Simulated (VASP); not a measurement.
# Band structure of MnSi by spin

Brownleeite (MnSi) (space group P2₁3, No. 198), a = 4.849 Å. Computed with PBEsol+U in VASP (6 × 6 × 6 k-points). The cell of 8 atoms carries a moment of 13.68 μB. Zero is the Fermi level, the same for both spins.

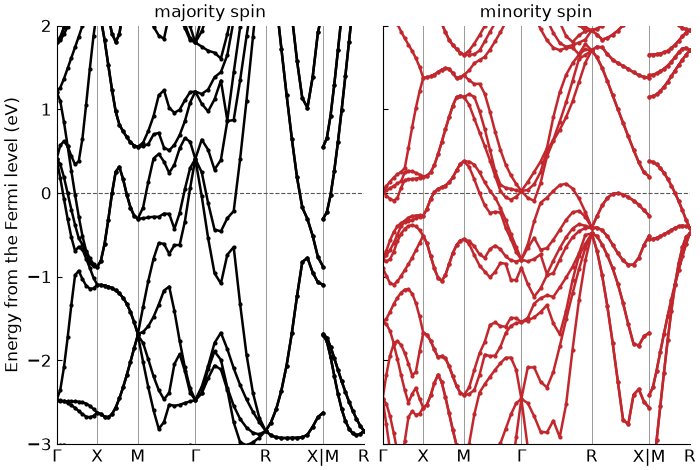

Three majority bands cross the Fermi level. Three minority bands cross the Fermi level. The bands are those of this one magnetic state; whether another order of the moments lies lower isn't tested here.

Measured cost: 4 min on 4 MPI ranks of AMD EPYC 7R13 (Zen 3), shared host (VASP, SCF and bands, PBEsol+U, spin-polarised, MnSi, 8 atoms, k-mesh 6×6×6, cutoff 400 eV).
